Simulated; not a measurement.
MgO

Input file:

```
crystal:
  lattice:
    - [3.4342536058, 0.0, 0.0]
    - [-1.7171268029, 2.9741508656, 0.0]
    - [0.0, 0.0, 4.1343301576]
  atoms:
    - { symbol: Mg, position: [0.6666666667, 0.3333333333, 0.75] }
    - { symbol: Mg, position: [0.3333333333, 0.6666666667, 0.25] }
    - { symbol: O, position: [0.6666666667, 0.3333333333, 0.25] }
    - { symbol: O, position: [0.3333333333, 0.6666666667, 0.75] }
basis:
  ecutwfc: 520.0
kpoints:
  mp_grid: { grid: [9, 9, 6] }
hamiltonian:
  xc: pbe
scf:
  occupations: { method: gaussian, width: 0.05 }
output:
  forces: true
  stress: true
  eigenvalues: true
  write_density: true
  write_potential: true
  elf: true
  volumetric_format: npy
```

Command:

```sh
dft run input.yaml --threads 1 --pin off --max-ram 2048MiB --backend cpu --events-out ev --progress --plain --runs-dir out
```

Below, planes, directions and counts refer to the conventional cell (a = 3.43 Å, b = 3.43 Å, c = 4.13 Å, α = 90.00°, β = 90.00°, γ = 120.00°).

Space group P6₃/mmc; a structure from a database of computed crystals, not necessarily the ambient phase; computed pressure about 11 GPa in this cell.

Method: DFT PBE, scalar-relativistic, plane waves, PAW.

The density is the valence pseudo-density of a PAW calculation; it isn't the true density close to the nuclei.

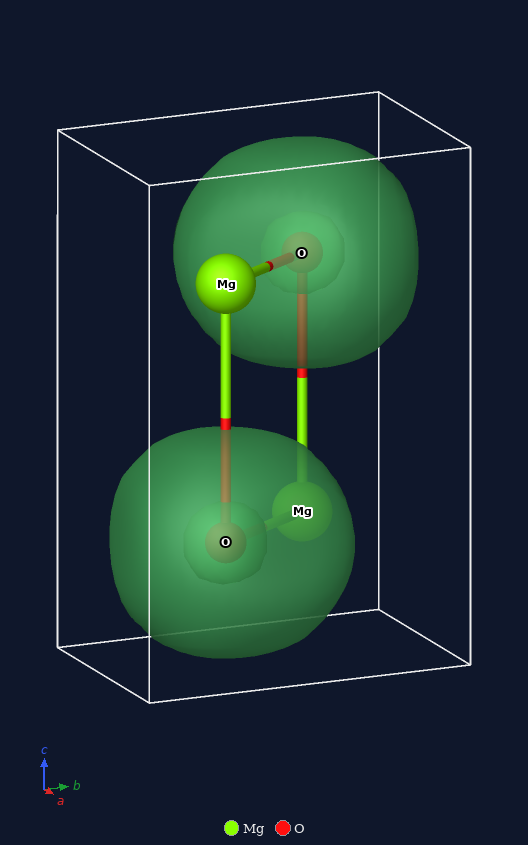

Figure 1. Isosurface of the ELF at 0.65 (green), seen slightly off an axis. Core shells and regions of very low density are left out. Sticks mark near contacts.

### Describe the localisation domains.

At this value the surface marks out two regions wrapped around O (the valence shell of each), counted in one cell of 4 atoms. Any copies at cell faces, edges or corners count once. Along the contacts the grid gives the following. Mg–O (1.98 Å): the ELF peaks at about 0.85 in the valence shell of O, 0.7 Å from its nucleus, and is about 0.35 at the midpoint: a closed-shell, largely ionic contact. Mg–O (2.07 Å): the ELF peaks at about 0.85 in the valence shell of O, 0.7 Å from its nucleus, and is about 0.35 at the midpoint (an ionic contact with no shared pair).

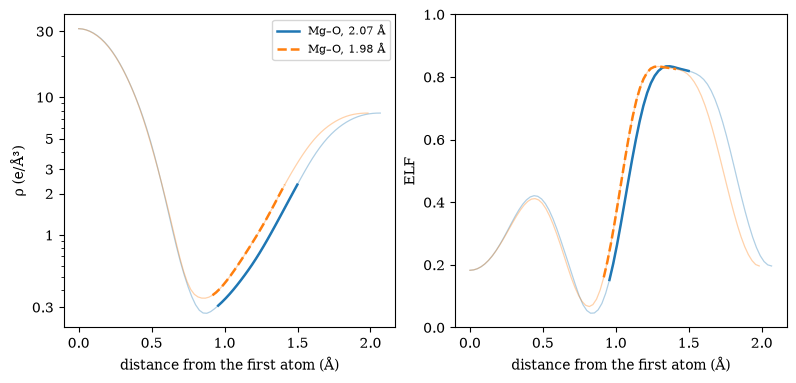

Figure 2. Valence electron density and ELF along straight lines between neighbouring atoms. Thin, pale parts lie inside the atomic spheres.

### Compare the contacts.

Mg–O (2.07 Å): ρ at the midpoint is about 0.37 e/Å³; the ELF peaks at about 0.85 in the valence shell of O, 0.7 Å from its nucleus, and is about 0.35 at the midpoint; a largely ionic contact.
Mg–O (1.98 Å): ρ is about 0.44 e/Å³ halfway; the ELF peaks at about 0.85 in the valence shell of O, 0.7 Å from its nucleus, and is about 0.35 at the midpoint: an ionic contact with no shared pair.

### Does the calculation give a band gap?

It is gapped, with a Kohn–Sham gap of 3.7 eV on the k-point mesh, an upper bound to the gap of this method.

The PBE single point behind this (4 atoms in its input) took 3.5 s of wall time on one thread of Arm Neoverse V2, with a peak memory of 0.32 GiB. The host was shared, and the program was a development build.
